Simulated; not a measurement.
**Single-point calculation, with input and output: Pt**

The run: single-point calculation of Pt (2 atoms in the cell). Method and program: DFT PBE, scalar-relativistic, plane waves, PAW, no spin polarisation.

The structure derives from a Materials Project entry. It belongs to a series of runs on one base structure; here: band edges of the strained film's bulk.

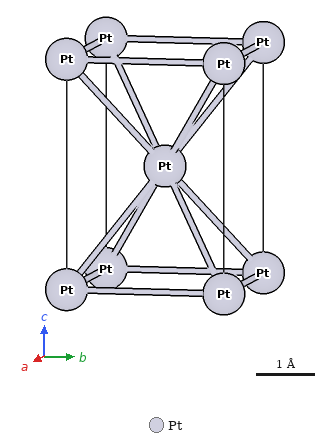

*The structure (ball-and-stick view of the reduced cell, seen slightly off an axis).*

Near neighbours in the crystal (not all of them lie inside the picture): Pt has 12 Pt at 2.80 to 2.87 Å.

## The input
```yaml
crystal:
  lattice:
    - [4.0529671166, 0.0, 0.0]
    - [0.0, 4.0529671166, 0.0]
    - [-2.0264835583, 0.0, 1.9259063097]
  atoms:
    - { symbol: Pt, position: [0.0, 0.0, 0.0] }
    - { symbol: Pt, position: [0.5, 0.5, 0.0] }
basis:
  ecutwfc: 420
kpoints:
  mp_grid: { grid: [9, 9, 18] }
hamiltonian:
  xc: pbe
scf:
  occupations: { method: gaussian, width: 0.1 }
output:
  forces: true
  stress: true
  eigenvalues: true
```

Machine: 4 threads of Intel Xeon @ 2.50GHz (Skylake/Cascade Lake), 189 GiB of memory available, shared host.

Launched with:
```bash
dft run input.yaml --threads 4 --pin off --max-ram 8192MiB --backend cpu --events-out ev --progress --plain --runs-dir out
```

## What the program printed
```
Engine: dft, x86_64-unknown-linux-gnu
Pseudopotentials: kind: paw
Pseudopotential: Pt, paw, valence charge 18, recommended cutoff 420 eV (normal), Pt.paw
Functional definition: PBE
  parameter kappa = 0.804
  parameter beta = 0.06672455060314922
  exchange = pbe_x(kappa = kappa, mu = beta*pi^2/3)
  correlation = pbe_c(beta = beta)
Crystal: 2 atoms, lattice volume = 31.636 Å³
Basis set: ecut = 420 eV, 637 PW (Γ), exchange–correlation on 60×60×40 points (8 copies of the dense FFT grid, shifted against one another)
Bands: 22, of which v1, the nominal top of the filled ones, is band 18 counted from 1 (17 counted from 0)
Symmetry: 16 space group operations
Space group: I4/mmm (ITA 139), of the structure as read, at distance tolerance 3.2e-5 Å
k-points: 250 of 1458
Non-local potential: Pt, projectors of the file, l = 0: 3, l = 1: 2, l = 2: 2, l = 3: 1
PAW form: soft (Blöchl's): semilocal exchange-correlation on the pseudo side does not see the compensation charge
PAW one-centre angular grid: Pt, 590 points (default); XC on 64 Gauss nodes
Initial density: superposition of atomic densities (neutral atoms: chi_scale 0, normalization atom), corrected by the library's trained network
Initial wavefunctions: pseudopotential atomic-orbital guess
Functional: x = pbe(κ = 0.804, μ = 0.2195149727645171), c = pbe(β = 0.06672455060314922)
SCF iter   1: F=—  HF=-25046.018640 eV  |F-HF|=—  |Δ(HF+E_count)|=         —  Δρ=3.39e-3  dr2=6.58e-4  ethr=1.77e-3  ⟨swp⟩=4.9  Hψ=20927  notcnv=0
preconditioner: auto → Kerker (q_TF=auto, 2.788 Å⁻¹)  [metal: Δε(μ)=0.006 eV  Ē_g=8.900 eV  σ=0.100 eV  W_gap=0.03  n_scr=14 (ndim 8)  ℏωp=29.5 eV  f_vac=0.000  D(μ)=4.10/eV (n_scr^D=58)]
SCF iter   2: F=—  HF=-25046.020951 eV  |F-HF|=—  |Δ(HF+E_count)|=   2.31e-3  Δρ=1.84e-3  dr2=1.96e-4  ethr=1.83e-6  ⟨swp⟩=2.6  Hψ=11938  notcnv=0
SCF iter   3: F=—  HF=-25046.021279 eV  |F-HF|=—  |Δ(HF+E_count)|=   3.28e-4  Δρ=1.58e-4  dr2=2.33e-6  ethr=5.44e-7  ⟨swp⟩=2.0  Hψ=7962  notcnv=0
SCF iter   4: F=—  HF=-25046.021277 eV  |F-HF|=—  |Δ(HF+E_count)|=   1.98e-6  Δρ=3.98e-5  dr2=2.45e-7  ethr=6.48e-9  ⟨swp⟩=2.5  Hψ=9291  notcnv=0
iter 5 did not close the SCF: its close was put off for the readings that it lacked (scf_convergence_deferred on its scf_iter line)
SCF iter   5: F=-25046.021278 eV  HF=-25046.021278 eV  |F-HF|=2.91e-11  |Δ(HF+E_count)|=   1.86e-7  Δρ=9.13e-6  dr2=2.24e-8  ethr=6.79e-10  ⟨swp⟩=2.1  Hψ=7162  notcnv=0
SCF iter   6: F=-25046.021278 eV  HF=-25046.021278 eV  |F-HF|=1.42e-10  |Δ(HF+E_count)|=   1.76e-9  Δρ=2.85e-6  dr2=1.99e-9  ethr=6.23e-11  ⟨swp⟩=2.1  Hψ=17141  notcnv=0
SCF 1 converged in 6 iterations: F = -25046.021278 eV  dr2 = 1.99e-9
  greatest PAW one-centre occupation: 1.000 electrons in one spin orbital (limit 2), on the Pt atom at site 1 (counted from 0), in its partial waves of l = 0
SCF converged after 6 iterations
Free energy (F): -25046.021278 eV
Harris-Foulkes:  -25046.021278 eV  (|F-HF|=1.42e-10)
Internal energy: -25046.000671 eV  (E = F + TS)
E sigma→0 (E₀):  -25046.010975 eV
Entropy (-TS):   -0.020606 eV (-10.303 meV/atom)
Fermi energy:    21.945005 eV
--- Per-component energies (eV) ---
  E_band       = -300.597175
  E_kinetic    = 1273.342054
  E_local      = -3048.555534  (includes V_loc(G=0)·N_el)
  E_nonlocal   = 399.673234
  E_hartree    = 1128.112185
  E_xc         = -522.887460
  E_vxc        = -604.773430  (∫ρ·V_xc dr)
  E_paw        = -18907.753980  (= ΣΔE_a)
  E_vpaw       = -576.507858  (= ΣTr[D̂ρ^β])
  E_aug_tail   = 0.000413  (compensation charges beyond the density's cutoff)
  E_ewald      = -5367.931584
  E_smearing   = -0.020606  (= −TS)
  E_closure    = 0.000000  (closes the sum)
  Σ components = -25046.021278   (vs F -25046.021278, Δ=0.00e0)
--- Forces (eV/Å), atoms counted from 1 ---
  atom   1  Pt     0.00000000     0.00000000     0.00000000
  atom   2  Pt    -0.00000000    -0.00000000     0.00000000
  max |Σ_I F_I| component: 8.28e-30 eV/Å
--- Stress (GPa, compression-positive) ---
       -3.667456       0.000000       0.000000
       -0.000000      -3.667456       0.000000
        0.000000       0.000000      -0.010190
  P = ⅓ Tr σ = -2.4484 GPa (-24.484 kbar)
--- Band table (eV; the first three rows and the last of 250) ---
  k-point 0: bands = ["-76.3745", "-76.3414", "-30.7719", "-30.5529", "-30.5137", "-30.3994", "-30.3994", "-30.3913", "12.2487", "15.3424", "15.8240", "18.2756", "18.2756", "18.8114", "20.1091", "20.7331", "21.9341", "22.1688", "22.6003", "23.5072", "29.9362", "33.3691"]
  k-point 1: bands = ["-76.3733", "-76.3414", "-30.7642", "-30.5533", "-30.5216", "-30.4047", "-30.4047", "-30.4036", "12.4192", "15.4703", "15.9175", "18.3552", "18.3552", "18.6929", "20.1577", "20.6250", "21.5495", "21.7916", "22.1695", "24.6604", "29.6664", "33.2281"]
  k-point 2: bands = ["-76.3699", "-76.3413", "-30.7421", "-30.5546", "-30.5443", "-30.4388", "-30.4201", "-30.4201", "12.9176", "15.8305", "16.1973", "18.3660", "18.5926", "18.5926", "20.2745", "20.2995", "20.3220", "21.3784", "22.1711", "26.2324", "29.0851", "32.7753"]
  k-point 249: bands = ["-76.3517", "-76.3479", "-30.6632", "-30.6408", "-30.5686", "-30.5362", "-30.4761", "-30.4588", "15.9639", "16.5252", "17.6947", "17.7086", "17.9151", "18.3384", "19.4261", "19.6641", "19.8768", "20.3489", "22.7391", "23.4226", "33.0628", "33.9995"]
```

## Key numbers

- outcome: converged
- space group (tolerance 0.01 Å): I4/mmm (139)
- electrons treated: 36
- free energy: −25046.0213 eV
- Fermi energy: 21.945 eV
- gap on the k-point mesh: none (metallic)
- pressure: −2.45 GPa
- largest force (length of the vector): under 0.001 eV/Å
- wall time: 13 s (CPU time 15 s)
- peak memory: 0.45 GiB

## Remarks

Spin–orbit coupling is left out, which matters for Pt.
